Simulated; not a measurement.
Run report: N, single-point calculation

- system: N (2 atoms in the cell)
- method: DFT, PBEsol, PAW with the program's default frozen-core files, scalar-relativistic; levels and slopes on a fine mesh, independent-particle optical spectra, no spin polarisation

The structure derives from a Materials Project entry. It belongs to a series of runs on one base structure; here: PAW files in place of LAPW. Figures and captions count atoms from 1; the log counts them from 0 in places.

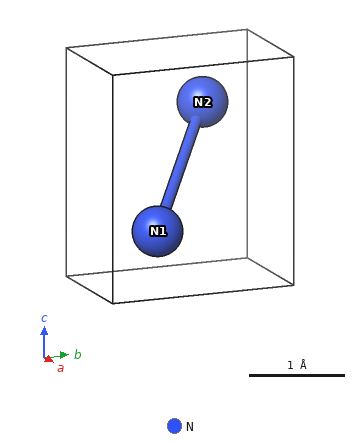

Fig. 1: The structure (ball-and-stick view of the cell of the calculation, seen slightly off an axis; atoms are numbered from 1 in the order of the input). Near neighbours in the crystal (not all of them lie inside the picture): N has 6 N at 1.90 Å.

## Input
```yaml
crystal:
  lattice:
    - [2.53414517388, 0.0, 0.0]
    - [-1.26707258694, 2.19463409746, 0.0]
    - [0.0, 0.0, 2.42102497944]
  atoms:
    - { symbol: "N", position: [0.666666666667, 0.333333333333, 0.25] }
    - { symbol: "N", position: [0.333333333333, 0.666666666667, 0.75] }
kpoints:
  mp_grid: { grid: [18, 18, 16] }
scf:
  occupations: { method: fermi_dirac, width: 0.08 }
hamiltonian:
  xc: pbesol
  pseudopotentials: { kind: paw }
output:
  forces: true
  stress: true
  eigenvalues: true
  eigenstates:
    nscf_kmesh: { grid: [24, 24, 24] }
    de_dk: true
    e_range: [-14, 14]
  optics:
    e_range: [0, 30]
    de: 0.2
    sigma: 0.15
    bands: { spectra_wanted_up_to: 30 }
    nscf_kmesh: { grid: [24, 24, 24] }
    drude_damping: 0.03
checkpoint:
  write: ck
  write_wavefunctions: false
```

Hardware: 1 thread of Intel Xeon (Sapphire Rapids), 64 GiB of memory available, shared host.

Launch command:
```bash
dft run input.yaml --threads 1 --pin off --max-ram 3072MiB --backend cpu --events-out ev --progress --plain --runs-dir out
```

## Output
```
Engine: dft, x86_64-unknown-linux-gnu
Pseudopotentials: kind: paw
Pseudopotential: N, paw, valence charge 5, recommended cutoff 420 eV (normal), N.paw
Functional definition: PBEsol
  exchange = pbesol_x
  correlation = pbesol_c
Crystal: 2 atoms, lattice volume = 13.465 Å³
Basis set: ecut = 420 eV, 255 PW (Γ), exchange–correlation on 36×36×36 points (8 copies of the dense FFT grid, shifted against one another)
Bands: 9, of which v1, the nominal top of the filled ones, is band 5 counted from 1 (4 counted from 0)
Symmetry: 24 space group operations
Space group: P63/mmc (ITA 194), of the structure as read, at distance tolerance 2.4e-5 Å
k-points: 333 of 5184
Non-local potential: N, projectors of the file, l = 0: 2, l = 1: 2, l = 2: 1
PAW form: soft (Blöchl's): semilocal exchange-correlation on the pseudo side does not see the compensation charge
PAW frozen core: N, regenerated for the run's functional, and the local potential with it (the file was generated under x = pbe(κ = 0.804, μ = 0.2195149727645171), c = pbe(β = 0.06672455060314922))
PAW one-centre angular grid: N, 110 points (default); XC on 64 Gauss nodes
Initial density: superposition of atomic densities (neutral atoms: chi_scale 0, normalization atom), corrected by the library's trained network
Initial wavefunctions: pseudopotential atomic-orbital guess
Functional: x = pbesol(κ = 0.804, μ = 0.12345679012345678), c = pbesol(β = 0.046)
SCF iter   1: F=—  HF=-750.187464 eV  |F-HF|=—  |Δ(HF+E_count)|=         —  Δρ=1.44e-2  dr2=1.42e-2  ethr=1.77e-3  ⟨swp⟩=4.6  Hψ=18139  notcnv=0
preconditioner: auto → none  [metal: Δε(μ)=0.037 eV  Ē_g=15.140 eV  σ=0.080 eV  W_gap=0.12  n_scr=2 (ndim 8)  ℏωp=32.0 eV  f_vac=0.000  D(μ)=0.64/eV (n_scr^D=8)  sad-step TF]
SCF iter   2: F=—  HF=-750.183815 eV  |F-HF|=—  |Δ(HF+E_count)|=   3.65e-3  Δρ=7.59e-3  dr2=4.10e-3  ethr=1.42e-4  ⟨swp⟩=1.0  Hψ=5662  notcnv=0
SCF iter   3: F=—  HF=-750.182652 eV  |F-HF|=—  |Δ(HF+E_count)|=   1.16e-3  Δρ=4.31e-4  dr2=9.96e-6  ethr=4.10e-5  ⟨swp⟩=2.5  Hψ=5157  notcnv=0
SCF iter   4: F=—  HF=-750.182640 eV  |F-HF|=—  |Δ(HF+E_count)|=   1.20e-5  Δρ=4.72e-5  dr2=1.18e-7  ethr=9.96e-8  ⟨swp⟩=2.4  Hψ=4342  notcnv=0
SCF iter   5: F=—  HF=-750.182640 eV  |F-HF|=—  |Δ(HF+E_count)|=   4.37e-7  Δρ=4.48e-6  dr2=9.84e-10  ethr=1.18e-9  ⟨swp⟩=2.4  Hψ=4717  notcnv=0
SCF iter   6: F=-750.182640 eV  HF=-750.182640 eV  |F-HF|=3.30e-12  |Δ(HF+E_count)|=  1.70e-10  Δρ=3.04e-7  dr2=3.85e-12  ethr=1.00e-12  ⟨swp⟩=4.1  Hψ=12779  notcnv=0
SCF 1 converged in 6 iterations: F = -750.182640 eV  dr2 = 3.85e-12
  greatest PAW one-centre occupation: 0.853 electrons in one spin orbital (limit 2), on the N atom at site 1 (counted from 0), in its partial waves of l = 0
```

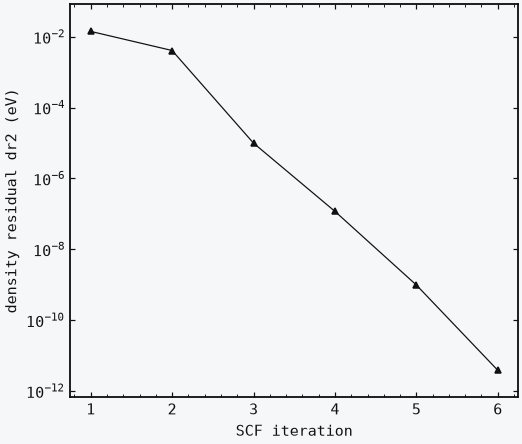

Fig. 2: Convergence of the self-consistent field: density residual dr2 against the SCF iteration. The residual falls at every step.

```
NSCF: frozen V_eff on 793 k-points
Optics k sum: 0 of 793 k-points
Optics k sum: 40 of 793 k-points
Optics k sum: 80 of 793 k-points
Optics k sum: 119 of 793 k-points
Optics k sum: 159 of 793 k-points
Optics k sum: 199 of 793 k-points
Optics k sum: 238 of 793 k-points
Optics k sum: 278 of 793 k-points
Optics k sum: 318 of 793 k-points
Optics k sum: 357 of 793 k-points
Optics k sum: 397 of 793 k-points
Optics k sum: 437 of 793 k-points
Optics k sum: 476 of 793 k-points
Optics k sum: 516 of 793 k-points
Optics k sum: 556 of 793 k-points
Optics k sum: 595 of 793 k-points
Optics k sum: 635 of 793 k-points
Optics k sum: 675 of 793 k-points
Optics k sum: 714 of 793 k-points
Optics k sum: 754 of 793 k-points
Optics k sum: 793 of 793 k-points
Optics k sum: 0 of 793 k-points
Optics k sum: 40 of 793 k-points
Optics k sum: 80 of 793 k-points
Optics k sum: 119 of 793 k-points
Optics k sum: 159 of 793 k-points
Optics k sum: 199 of 793 k-points
Optics k sum: 238 of 793 k-points
Optics k sum: 278 of 793 k-points
Optics k sum: 318 of 793 k-points
Optics k sum: 357 of 793 k-points
Optics k sum: 397 of 793 k-points
Optics k sum: 437 of 793 k-points
Optics k sum: 476 of 793 k-points
Optics k sum: 516 of 793 k-points
Optics k sum: 556 of 793 k-points
Optics k sum: 595 of 793 k-points
Optics k sum: 635 of 793 k-points
Optics k sum: 675 of 793 k-points
Optics k sum: 714 of 793 k-points
Optics k sum: 754 of 793 k-points
Optics k sum: 793 of 793 k-points
NSCF: frozen V_eff on 793 k-points
output.optics: what the bands over the 22 summed would add to eps1, eps2 and the energy-loss function is held between a lower and an upper bound (6 Lanczos steps). eps1, eps2 and their loss function (loss_summed_bands) are given on every row as the summed bands alone make them. Along an axis, on a row where the two bounds hold the loss function to about 1 % of the greater of itself and 0.5 % of |1/eps|, its cell (loss_completed) is given, with the completed eps1 and eps2 that it is formed of (a cell that is left empty reads nan in the table and null in the record). The two bounds hold it so along every axis on all 150 rows up to 30.000 eV. The run works to bound the rows up to 30.000 eV and no higher ones: a peak of the loss function over that energy may be left empty with no warning. To have the run work for it, set output.optics.bands.spectra_wanted_up_to to a higher energy. perfect_screening_sum, loss_f_sum_n_eff and, beside carriers, perfect_screening_limit are those of loss_summed_bands: over the bounded function the two sums would run over rows that are not all bounded, and lack what the bands left out lay past the top of the energy grid. Bounded is said of the bands left out alone, which are those that the basis at basis.ecutwfc holds: it says nothing of that cutoff, of the k-point mesh, of what the sum inside its cells errs by (eps2_relative_error), of the factors of all_electron_strengths, nor of how far the SCF is converged. The bands left out are taken at the k-points, and what their mean over the points' cells stands off that by is in neither bound: the run's estimate of it, which the test of a row counts in, is 0.13 % of |eps| at the most among the values given; where the mean stood off by over 0.5 % the points' spread read 0.1 to 3 times that
SCF converged after 6 iterations
Free energy (F): -750.182640 eV
Harris-Foulkes:  -750.182640 eV  (|F-HF|=3.30e-12)
Internal energy: -750.168880 eV  (E = F + TS)
E sigma→0 (E₀):  -750.175760 eV
Entropy (-TS):   -0.013761 eV (-6.880 meV/atom)
Fermi energy:    10.229239 eV
--- Per-component energies (eV) ---
  E_band       = 17.370657
  E_kinetic    = 243.757599
  E_local      = -245.209453  (includes V_loc(G=0)·N_el)
  E_nonlocal   = 94.612663
  E_hartree    = 52.837001
  E_xc         = -115.943466
  E_vxc        = -147.906158  (∫ρ·V_xc dr)
  E_paw        = -240.767886  (= ΣΔE_a)
  E_vpaw       = -33.558152  (= ΣTr[D̂ρ^β])
  E_aug_tail   = 0.000134  (compensation charges beyond the density's cutoff)
  E_ewald      = -539.511669
  E_core_change = 0.056198  (= ΣΔE_core)
  E_smearing   = -0.013761  (= −TS)
  E_closure    = 0.000000  (closes the sum)
  Σ components = -750.182640   (vs F -750.182640, Δ=0.00e0)
--- Forces (eV/Å), atoms counted from 1 ---
  atom   1  N     -0.00000000    -0.00000000     0.00000000
  atom   2  N      0.00000000     0.00000000    -0.00000000
  max |Σ_I F_I| component: 3.70e-17 eV/Å
--- Stress (GPa, compression-positive) ---
        0.006446      -0.000000       0.000000
       -0.000000       0.006446       0.000000
        0.000000       0.000000      -0.005461
  P = ⅓ Tr σ = 0.0025 GPa (0.025 kbar)
--- Band table (eV; the first three rows and the last of 333) ---
  k-point 0: bands = ["-11.9161", "4.6637", "5.6072", "7.6633", "7.6633", "12.9647", "12.9647", "16.3464", "24.5191"]
  k-point 1: bands = ["-11.8350", "3.6291", "6.4773", "7.7218", "7.7218", "12.9405", "12.9405", "16.2504", "24.8465"]
  k-point 2: bands = ["-11.5923", "2.1207", "7.5212", "7.8953", "7.8953", "12.8632", "12.8632", "15.9686", "25.7836"]
  k-point 332: bands = ["-2.2623", "-2.2623", "1.5854", "1.5854", "6.3020", "6.3020", "16.1839", "16.1839", "30.4644"]
--- Fermi surface from the table of eigenstates, both spin states counted (twice the sheets' area in a run without spin) ---
  How far the three rows differ hints at the mesh's error and does not bound it.
  reading                E - E_F (eV)   area (Å⁻²)  resistivity times mean free path along x, y, z (Ω·m²), under one mean free path over the surface
  by tetrahedra               -0.0140       81.443  7.3351e-16  7.3351e-16  1.8992e-16
  by the states' slopes        0.0078       82.244  7.4078e-16  7.4078e-16  1.8619e-16
  on every second point       -0.0665       80.596  6.3360e-16  6.3360e-16  2.1042e-16
```

## Summary

```json
{"quantity": "outcome", "value": "converged"}
{"quantity": "space group (tolerance 0.01 Å)", "value": "P6₃/mmc (194)"}
{"quantity": "electrons treated", "value": "10"}
{"quantity": "free energy", "value": "−750.1826 eV"}
{"quantity": "Fermi energy", "value": "10.229 eV"}
{"quantity": "pressure", "value": "0.00 GPa"}
{"quantity": "largest force (length of the vector)", "value": "under 0.001 eV/Å"}
{"quantity": "wall time", "value": "86 s"}
{"quantity": "peak memory", "value": "1.2 GiB"}
```

## Notes

Warnings of the run: the optical spectrum is taken on partly filled bands.
